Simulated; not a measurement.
# The self-interstitial V_i (6-fold void) in Li3VO4 (Pmn2_1) at charge +4

Wanted: the geometry of V_i (6-fold void) at charge +4 in Li3VO4 (Pmn2_1), and the states that it brings. We take a cell of 64 host atoms with 1 V put in.

Main program and level: unnamed code; plane-wave PAW DFT, PBEsol; relaxation and single points of a defect supercell at fixed charge in a uniform background.

## (1) Set-up

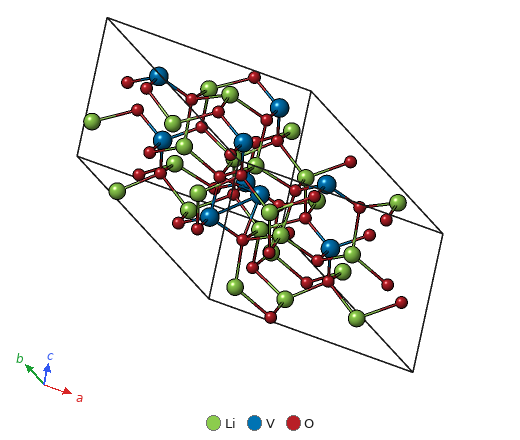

The starting structure, seen from a free direction (lithium green, vanadium blue, oxygen red). Bonds to atoms that aren't drawn are left out. Some periodic images of atoms are drawn too.

The cell holds 65 atoms: 24 Li, 9 V and 32 O. Its edges and angles: a = 9.648 Å, b = 9.648 Å, c = 9.648 Å, α = 98.7°, β = 111.7°, γ = 118.7°. It derives from Li3VO4 (space group Pmn2_1). Nearest the centre at fractional (0.414, 0.165, 0.249): V65 at 0.00 Å, Li23 at 2.02 Å, O33 at 2.02 Å, O42 at 2.02 Å, Li5 at 2.03 Å, Li9 at 2.03 Å, O57 at 2.29 Å, O37 at 2.37 Å. The cell carries charge +4.

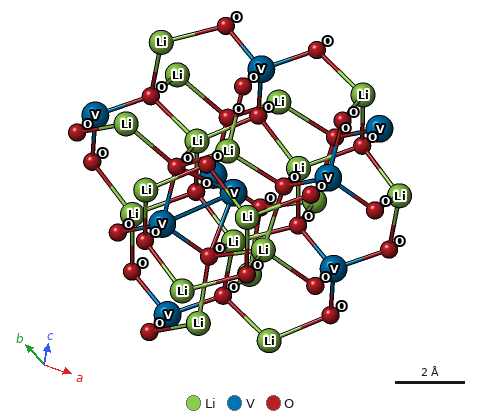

The atoms within 5 Å of the centre.

The host's dielectric constants go in as inputs: (3.25, 3.13, 3.33) for the electrons alone, (6.65, 6.29, 7.70) with the ions, from a response run on this crystal (DFPT, PBEsol) at that run's own cell.

The cell's shortest repeat is 9.6 Å.

The run is spin-polarised, with the moment locked to 1 μB.

## (2) Relaxing the atoms, PBEsol

Random displacements of about 0.05 Å break the site symmetry at the start, so that the relaxation can reach a distorted minimum if there is one. Forces are taken at one point at (¼, ¼, ¼). The cell holds 4 electrons fewer than the neutral one, with a uniform background that keeps it neutral on the whole. The electron count is odd, so at least one spin is unpaired; this run locks the moment at 1 μB.

Contents of qp4_M1.relax/input.yaml:

```yaml
crystal:
  lattice:
    - [-6.28601216, 5.41796067, 4.92165736]
    - [6.28601216, -5.41796067, 4.92165736]
    - [6.28601216, 5.41796067, -4.92165736]
  atoms:
    - { symbol: Li, position: [0.33914451, 0.12883353, 0.45779915] }
    - { symbol: Li, position: [0.33914451, 0.62883353, 0.95779915] }
    - { symbol: Li, position: [0.83914451, 0.12883353, 0.95779915] }
    - { symbol: Li, position: [0.83914451, 0.62883353, 0.45779915] }
    - { symbol: Li, position: [0.42103438, 0.38134536, 0.29220085] }
    - { symbol: Li, position: [0.42103438, 0.88134536, 0.79220085] }
    - { symbol: Li, position: [0.92103438, 0.38134536, 0.79220085] }
    - { symbol: Li, position: [0.92103438, 0.88134536, 0.29220085] }
    - { symbol: Li, position: [0.42103438, 0.12883353, 0.03968902] }
    - { symbol: Li, position: [0.42103438, 0.62883353, 0.53968902] }
    - { symbol: Li, position: [0.92103438, 0.12883353, 0.53968902] }
    - { symbol: Li, position: [0.92103438, 0.62883353, 0.03968902] }
    - { symbol: Li, position: [0.33914451, 0.38134536, 0.71031098] }
    - { symbol: Li, position: [0.33914451, 0.88134536, 0.21031098] }
    - { symbol: Li, position: [0.83914451, 0.38134536, 0.21031098] }
    - { symbol: Li, position: [0.83914451, 0.88134536, 0.71031098] }
    - { symbol: Li, position: [0.08861835, 0.25533765, 0.33328069] }
    - { symbol: Li, position: [0.08861835, 0.75533765, 0.83328069] }
    - { symbol: Li, position: [0.58861835, 0.25533765, 0.83328069] }
    - { symbol: Li, position: [0.58861835, 0.75533765, 0.33328069] }
    - { symbol: Li, position: [0.17205696, 0.25533765, 0.91671931] }
    - { symbol: Li, position: [0.17205696, 0.75533765, 0.41671931] }
    - { symbol: Li, position: [0.67205696, 0.25533765, 0.41671931] }
    - { symbol: Li, position: [0.67205696, 0.75533765, 0.91671931] }
    - { symbol: V, position: [0.08546854, 0.00052658, 0.08494196] }
    - { symbol: V, position: [0.08546854, 0.50052658, 0.58494196] }
    - { symbol: V, position: [0.58546854, 0.00052658, 0.58494196] }
    - { symbol: V, position: [0.58546854, 0.50052658, 0.08494196] }
    - { symbol: V, position: [0.16558462, 0.00052658, 0.66505804] }
    - { symbol: V, position: [0.16558462, 0.50052658, 0.16505804] }
    - { symbol: V, position: [0.66558462, 0.00052658, 0.16505804] }
    - { symbol: V, position: [0.66558462, 0.50052658, 0.66505804] }
    - { symbol: O, position: [0.21519257, 0.1676592, 0.27234663] }
    - { symbol: O, position: [0.21519257, 0.6676592, 0.77234663] }
    - { symbol: O, position: [0.71519257, 0.1676592, 0.77234663] }
    - { symbol: O, position: [0.71519257, 0.6676592, 0.27234663] }
    - { symbol: O, position: [0.41314872, 0.32682811, 0.08632061] }
    - { symbol: O, position: [0.41314872, 0.82682811, 0.58632061] }
    - { symbol: O, position: [0.91314872, 0.32682811, 0.58632061] }
    - { symbol: O, position: [0.91314872, 0.82682811, 0.08632061] }
    - { symbol: O, position: [0.21519257, 0.44284594, 0.54753337] }
    - { symbol: O, position: [0.21519257, 0.94284594, 0.04753337] }
    - { symbol: O, position: [0.71519257, 0.44284594, 0.04753337] }
    - { symbol: O, position: [0.71519257, 0.94284594, 0.54753337] }
    - { symbol: O, position: [0.14531257, 0.44284594, 0.97765337] }
    - { symbol: O, position: [0.14531257, 0.94284594, 0.47765337] }
    - { symbol: O, position: [0.64531257, 0.44284594, 0.47765337] }
    - { symbol: O, position: [0.64531257, 0.94284594, 0.97765337] }
    - { symbol: O, position: [0.14531257, 0.1676592, 0.70246663] }
    - { symbol: O, position: [0.14531257, 0.6676592, 0.20246663] }
    - { symbol: O, position: [0.64531257, 0.1676592, 0.20246663] }
    - { symbol: O, position: [0.64531257, 0.6676592, 0.70246663] }
    - { symbol: O, position: [0.37002561, 0.05452162, 0.81550399] }
    - { symbol: O, position: [0.37002561, 0.55452162, 0.31550399] }
    - { symbol: O, position: [0.87002561, 0.05452162, 0.31550399] }
    - { symbol: O, position: [0.87002561, 0.55452162, 0.81550399] }
    - { symbol: O, position: [0.48901763, 0.05452162, 0.43449601] }
    - { symbol: O, position: [0.48901763, 0.55452162, 0.93449601] }
    - { symbol: O, position: [0.98901763, 0.05452162, 0.93449601] }
    - { symbol: O, position: [0.98901763, 0.55452162, 0.43449601] }
    - { symbol: O, position: [0.49050749, 0.32682811, 0.66367939] }
    - { symbol: O, position: [0.49050749, 0.82682811, 0.16367939] }
    - { symbol: O, position: [0.99050749, 0.32682811, 0.16367939] }
    - { symbol: O, position: [0.99050749, 0.82682811, 0.66367939] }
    - { symbol: V, position: [0.414178, 0.165194, 0.248984] }
  host:
    repeats: [1, 1, 1]
    atoms:
      - { symbol: Li, position: [0.33914451, 0.12883353, 0.45779915] }
      - { symbol: Li, position: [0.33914451, 0.62883353, 0.95779915] }
      # ... 62 more atoms of the perfect host
total_charge: 4
basis:
  ecutwfc: 420
  xc_grid: 2
hamiltonian:
  xc: pbesol
kpoints:
  mp_grid: { grid: [1, 1, 1], shift: [0.25, 0.25, 0.25] }
magnetization:
  spin_polarized: true
  initial_magnetization: 1
  spin_locking: { lock_magnetization: hard }
scf:
  occupations: { method: fixed }
  max_iter: 100
output:
  forces: true
  charged_corrections:
    epsilon: [3.25, 3.13, 3.33]
    static_epsilon: [6.65, 6.29, 7.7]
    defect_position: [0.414178, 0.165194, 0.248984]
relax:
  f_tol: 0.02
  max_steps: 80
  random_displacement: { amplitude: 0.05, seed: 2860 }
checkpoint:
  write: "../qp4_M1.relax.run"
  compress: false
  write_wavefunctions: true
  write_every: 100000
```

Started as:

```bash
dft run input.yaml --threads 4 --pin off --max-ram 7536MiB --backend cpu --events-out ev --progress --plain --runs-dir out
```

Numbers of over 12 decimals in the logs are rounded to 6 here.

The log of the run:

```text
[... repeated set-up lines and file paths are left out, and long positions are rounded to six places ...]
Engine: dft, x86_64-unknown-linux-gnu
Pseudopotentials: kind: paw
Pseudopotential: Li, paw, valence charge 3, recommended cutoff 420 eV (normal), Li.paw
Pseudopotential: V, paw, valence charge 13, recommended cutoff 420 eV (normal), V.paw
Pseudopotential: O, paw, valence charge 6, recommended cutoff 420 eV (normal), O.paw
Functional definition: PBEsol
  exchange = pbesol_x
  correlation = pbesol_c
Crystal: 65 atoms, lattice volume = 670.475 Å³
Basis set: ecut = 420 eV, 13091 PW (Γ), exchange–correlation on 144×144×144 points (8 copies of the dense FFT grid, shifted against one another)
Bands: 254, of which v1, the nominal top of the filled ones, is band 189 counted from 1 (188 counted from 0)
Symmetry: 1 space group operations
k-points: 1
Non-local potential: Li, projectors of the file, l = 0: 3, l = 1: 2, l = 2: 1
Non-local potential: V, projectors of the file, l = 0: 3, l = 1: 2, l = 2: 3, l = 3: 1
Non-local potential: O, projectors of the file, l = 0: 2, l = 1: 2, l = 2: 1
PAW form: soft (Blöchl's): semilocal exchange-correlation on the pseudo side does not see the compensation charge
PAW frozen core: V, regenerated for the run's functional, and the local potential with it (the file was generated under x = pbe(κ = 0.804, μ = 0.219515), c = pbe(β = 0.066725))
PAW frozen core: O, regenerated for the run's functional, and the local potential with it (the file was generated under x = pbe(κ = 0.804, μ = 0.219515), c = pbe(β = 0.066725))
PAW one-centre angular grid: Li, 110 points (default); XC on 64 Gauss nodes
PAW one-centre angular grid: V, 590 points (default); XC on 64 Gauss nodes
PAW one-centre angular grid: O, 110 points (default); XC on 64 Gauss nodes
Initial density: superposition of atomic densities (chi_scale 0.1, normalization cell, long waves kept (reshape's long-wave potential 0.43 eV rms))
Starting moments: Σ|m| = 1 μB on 65 of 65 sites
Initial wavefunctions: pseudopotential atomic-orbital guess
Functional: x = pbesol(κ = 0.804, μ = 0.123457), c = pbesol(β = 0.046)
SCF iter   1: F=—  HF=-48933.062252 eV  |F-HF|=—  |Δ(HF+E_count)|=         —  Δρ=1.29e-1 (↑1.27e-1 ↓1.29e-1)  dr2=8.10e2  dr2_m=1.82e-1  M=1.000 μB ∫|m|=1.037 μB  β_m=0.30  ethr=3.10e-3  ⟨swp⟩=4.0  Hψ=1390  notcnv=0  defer=120
preconditioner: auto → Resta (q_TF=auto, 2.479 Å⁻¹)  ε∞=5.4  [insulator: Δε(μ)=0.040 eV  Ē_g=10.926 eV  n_scr=170 (ndim 8)  ℏωp=23.0 eV  f_vac=0.000  ε∞_Penn≈5.4]
spin=Collinear: Resta preconditioning applied to the charge; magnetization (m = ρ↑ − ρ↓) channel mixes plain (no charge-response kernel on spin).
SCF iter   2: F=—  HF=-48912.785095 eV  |F-HF|=—  |Δ(HF+E_count)|=    2.03e1  Δρ=7.76e-2 (↑7.76e-2 ↓7.68e-2)  dr2=2.12e2  dr2_m=7.71e-1  M=1.000 μB ∫|m|=1.092 μB  β_m=0.25  ethr=3.10e-3  ⟨swp⟩=3.5  Hψ=1195  notcnv=0  defer=124
SCF iter   3: F=—  HF=-48884.001269 eV  |F-HF|=—  |Δ(HF+E_count)|=    2.88e1  Δρ=4.76e-2 (↑4.34e-2 ↓4.76e-2)  dr2=7.70e1  dr2_m=3.47e-1  M=1.000 μB ∫|m|=1.123 μB  β_m=0.63  ethr=3.10e-3  ⟨swp⟩=6.0  Hψ=919  notcnv=0  defer=124
SCF iter   4: F=—  HF=-48887.739999 eV  |F-HF|=—  |Δ(HF+E_count)|=    3.74e0  Δρ=8.75e-2 (↑8.53e-2 ↓8.75e-2)  dr2=3.71e2  dr2_m=4.44e-1  M=1.000 μB ∫|m|=1.203 μB  β_m=0.43  ethr=3.10e-3  ⟨swp⟩=2.0  Hψ=910  notcnv=0  defer=124  recentre
SCF iter   5: F=—  HF=-48875.899455 eV  |F-HF|=—  |Δ(HF+E_count)|=    1.18e1  Δρ=3.05e-2 (↑2.61e-2 ↓3.05e-2)  dr2=3.03e1  dr2_m=2.56e-1  M=1.000 μB ∫|m|=1.246 μB  β_m=0.37  ethr=3.10e-3  ⟨swp⟩=4.0  Hψ=908  notcnv=0  defer=124
SCF iter   6: F=—  HF=-48876.331620 eV  |F-HF|=—  |Δ(HF+E_count)|=   4.32e-1  Δρ=5.87e-2 (↑4.95e-2 ↓5.87e-2)  dr2=1.60e2  dr2_m=5.78e-1  M=1.000 μB ∫|m|=1.373 μB  β_m=0.32  ethr=3.10e-3  ⟨swp⟩=2.0  Hψ=844  notcnv=0  defer=126  recentre
SCF iter   7: F=—  HF=-48872.904100 eV  |F-HF|=—  |Δ(HF+E_count)|=    3.43e0  Δρ=1.59e-2 (↑1.57e-2 ↓1.59e-2)  dr2=8.28e0  dr2_m=2.78e-1  M=1.000 μB ∫|m|=1.362 μB  β_m=0.36  ethr=3.10e-3  ⟨swp⟩=2.0  Hψ=533  notcnv=0  defer=122
SCF iter   8: F=—  HF=-48872.864342 eV  |F-HF|=—  |Δ(HF+E_count)|=   3.98e-2  Δρ=4.45e-2 (↑4.45e-2 ↓3.60e-2)  dr2=8.48e1  dr2_m=4.85e-1  M=1.000 μB ∫|m|=1.500 μB  β_m=0.41  ethr=2.20e-3  ⟨swp⟩=2.0  Hψ=548  notcnv=0  defer=122  recentre
SCF iter   9: F=—  HF=-48872.582101 eV  |F-HF|=—  |Δ(HF+E_count)|=   2.82e-1  Δρ=1.41e-2 (↑1.25e-2 ↓1.41e-2)  dr2=7.44e0  dr2_m=1.53e-1  M=1.000 μB ∫|m|=1.398 μB  β_m=0.36  ethr=2.20e-3  ⟨swp⟩=2.0  Hψ=530  notcnv=0  defer=125
SCF iter  10: F=—  HF=-48872.716599 eV  |F-HF|=—  |Δ(HF+E_count)|=   1.34e-1  Δρ=1.48e-2 (↑1.30e-2 ↓1.48e-2)  dr2=1.02e1  dr2_m=4.16e-2  M=1.000 μB ∫|m|=1.309 μB  β_m=0.40  ethr=1.97e-3  ⟨swp⟩=3.0  Hψ=554  notcnv=0  defer=126
SCF iter  11: F=—  HF=-48872.319559 eV  |F-HF|=—  |Δ(HF+E_count)|=   3.97e-1  Δρ=9.94e-3 (↑6.62e-3 ↓9.94e-3)  dr2=3.55e0  dr2_m=7.66e-2  M=1.000 μB ∫|m|=1.638 μB  β_m=0.44  ethr=1.97e-3  ⟨swp⟩=2.5  Hψ=404  notcnv=0  defer=122
SCF iter  12: F=—  HF=-48872.297942 eV  |F-HF|=—  |Δ(HF+E_count)|=   2.16e-2  Δρ=9.61e-3 (↑7.21e-3 ↓9.61e-3)  dr2=4.01e0  dr2_m=2.39e-2  M=1.000 μB ∫|m|=1.652 μB  β_m=0.42  ethr=9.41e-4  ⟨swp⟩=2.0  Hψ=532  notcnv=0  defer=125
[...]
relax step  12: F+E_penalty+E_count = -48882.44655539 eV  Δ(F+E_penalty+E_count) = -2.338e-3 eV  max|allowed force component| = 8.929e-2 eV/Å  Δτ_max = 0.0193 Å  (6 SCF iters, dr2 threshold 5.29e-5 eV, accepted)
relax step  13: F+E_penalty+E_count = -48882.44786226 eV  Δ(F+E_penalty+E_count) = -1.307e-3 eV  max|allowed force component| = 2.145e-2 eV/Å  Δτ_max = 0.0160 Å  (8 SCF iters, dr2 threshold 1.20e-6 eV, accepted)
relax step  14: F+E_penalty+E_count = -48882.44781326 eV  Δ(F+E_penalty+E_count) = +4.901e-5 eV  max|allowed force component| = 4.225e-2 eV/Å  Δτ_max = 0.0136 Å  (10 SCF iters, rejected (line search))
relax step  15: F+E_penalty+E_count = -48882.44786270 eV  Δ(F+E_penalty+E_count) = -4.421e-7 eV  max|allowed force component| = 2.113e-2 eV/Å  Δτ_max = 0.0000 Å  (10 SCF iters, accepted)
relax step  16: F+E_penalty+E_count = -48882.44782024 eV  Δ(F+E_penalty+E_count) = +4.246e-5 eV  max|allowed force component| = 4.194e-2 eV/Å  Δτ_max = 0.0131 Å  (10 SCF iters, rejected (line search))
[...]
relax step  17: F+E_penalty+E_count = -48882.44805849 eV  Δ(F+E_penalty+E_count) = -1.958e-4 eV  max|allowed force component| = 8.997e-3 eV/Å  Δτ_max = 0.0063 Å  (9 SCF iters, accepted)
NSCF: frozen V_eff on 1 k-points
the band table was solved once a step of the walk had ended and its energy, with any forces and stress, was formed, with the checks that follow a solve (2093 applications of the Hamiltonian). They found nothing against the state; [...]
SCF converged after 9 iterations
Stability checked in part: among states of this total moment the steps that led to this state did not find it unstable. No probe was made; neither looks for a lower state of another moment (fixed_total_moment; see scf.lower_state_search)
Magnetization: 1.0000 μB (189.0000 up, 188.0000 down)
Absolute magnetization: 1.2156 μB (∫|ρ↑−ρ↓|, with the PAW one-centre terms)
Spin contamination: 0.0066 ħ² per cell (⟨S²⟩ above its minimum at these occupations)
Per-site moments (μB) at R_I (Å): [(2.3293056073738452e-5, 0.771171), (-9.46952171378478e-6, 0.799254), (-3.212416278976224e-5, 0.790398), [... 62 left out ...]
Free energy (F): -48882.448058 eV
Harris-Foulkes:  -48882.448059 eV  (|F-HF|=2.88e-8)
Internal energy: -48882.448058 eV  (E = F + TS)
E sigma→0 (E₀):  -48882.448058 eV
Fermi energy:    5.211026 (↑ 5.211026, ↓ 3.575647) eV
--- Per-component energies (eV) ---
  E_band       = -5136.471312
  E_kinetic    = 9122.084515
  E_local      = -31022.221344  (includes V_loc(G=0)·N_el)
  E_nonlocal   = 303.370782
  E_hartree    = 12194.063737
  E_xc         = -3730.509287
  E_vxc        = -4777.586867  (∫ρ·V_xc dr)
  E_paw        = -15091.581035  (= ΣΔE_a)
  E_vpaw       = -3150.333093  (= ΣTr[D̂ρ^β])
  E_aug_tail   = 0.080757  (compensation charges beyond the density's cutoff)
  E_ewald      = -20660.212510
  E_core_change = 2.476325  (= ΣΔE_core)
  E_smearing   = -0.000000  (= −TS)
  E_closure    = -0.000000  (closes the sum)
  E_deformation_potential = 62.286978  (in the stress; not in F)
  Σ components = -48882.448058   (vs F -48882.448058, Δ=0.00e0)
--- Forces (eV/Å), atoms counted from 1 ---
  atom   1  Li     0.00098710     0.00179773    -0.00019885
  atom   2  Li     0.00155564    -0.00116652     0.00044844
  [... 2 atoms left out ...]
  atom   5  Li    -0.00140205     0.00019865    -0.00263063
  [... 3 atoms left out ...]
  atom   9  Li     0.00021069    -0.00104748    -0.00416286
  [... 4 atoms left out ...]
  atom  14  Li    -0.00120983     0.00136131     0.00072639
  [... 8 atoms left out ...]
  atom  23  Li    -0.00005324     0.00173357     0.00030950
  [... 9 atoms left out ...]
  atom  33  O     -0.00289442     0.00048737     0.00107101
  [... 3 atoms left out ...]
  atom  37  O     -0.00012768     0.00059541    -0.00533576
  [... 4 atoms left out ...]
  atom  42  O      0.00221674     0.00000422     0.00216098
  [... 14 atoms left out ...]
  atom  57  O      0.00021431    -0.00343305     0.00154143
  [... 7 atoms left out ...]
  atom  65  V      0.00189671    -0.00662871    -0.00569661
  max |Σ_I F_I| component: 2.69e-5 eV/Å
--- Charged-cell corrections in eV (Makov–Payne, q = +4.000 e, ε = [6.650, 6.290, 7.700]) ---
  F (periodic)     = -48882.448058  (uncorrected; the corrections below are reported, never added to it)
  E_corr1          = +5.530226  (monopole, q²α_M/2ε̄L, of the cell on which ε is isotropic)
  F Makov-Payne    = -48876.917833  (F + E_corr1; no measured alignment; for a localised charge, not one spread in a band: unchecked)
  no potential alignment in this run, which stands beside a crystal: run the host's input off dft write-host-input, and read the two finished runs by dft place-levels (neither reads a slab, a wire or a sheet, whose cell leaves a vacuum)
--- Band table (eV) ---
  k-point 0 ↑: bands = ["-60.5649", "-59.9623", "-59.7765", "-59.5318", [... 246 left out ...] "13.8368", "13.8639", "13.9663", "14.0645"]
  k-point 0 ↓: bands = ["-59.9105", "-59.7744", "-59.7049", "-59.5169", [... 246 left out ...] "13.8428", "13.8721", "13.9745", "14.0752"]
--- Relaxed structure (17 steps of the walk, 14 accepted, 0 SCFs on fresh bases) ---
  F+E_penalty+E_count = -48882.44805849 eV   max|allowed force component| = 8.997e-3 eV/Å
  atoms:
    - { symbol: Li, position: [0.306151, 0.119372, 0.471873] }
    - { symbol: Li, position: [0.337988, 0.621886, 0.963111] }
    [... 2 atoms left out ...]
    - { symbol: Li, position: [0.444090, 0.435268, 0.306941] }
    [... 3 atoms left out ...]
    - { symbol: Li, position: [0.452422, 0.144490, 0.010032] }
    [... 4 atoms left out ...]
    - { symbol: Li, position: [0.305663, 0.833501, 0.186693] }
    [... 8 atoms left out ...]
    - { symbol: Li, position: [0.783533, 0.347465, 0.435998] }
    [... 9 atoms left out ...]
    - { symbol: O, position: [0.243409, 0.175124, 0.276720] }
    [... 3 atoms left out ...]
    - { symbol: O, position: [0.421644, 0.305754, 0.116176] }
    [... 4 atoms left out ...]
    - { symbol: O, position: [0.243347, 0.966145, 0.068211] }
    [... 14 atoms left out ...]
    - { symbol: O, position: [0.465291, 0.061581, 0.403382] }
    [... 7 atoms left out ...]
    - { symbol: V, position: [0.442990, 0.168496, 0.273488] }
```

Run time: 3.4 min. Hardware: 4 threads of Intel Xeon 6975P-C (Granite Rapids), shared host; peak memory 2.3 GiB; 13 min of CPU time.

[end of part 1 of 2]

[Logs are printed without paths, hosts, clocks, repeated set-up lines and the standing remarks that a program may print on its own settings, such as how far it seeks lower states.]

[Hosts, paths, dates, database ids (printed as entryN), source tags and the programs' standing remarks are cut or masked in the printed files.]

[A defect's name tells the site on which it was built; relaxed atoms can leave that site.]

[For some hosts the program warned that the k-mesh of the response run may be too coarse for force constants and the static dielectric constant; such warnings are not shown here.]
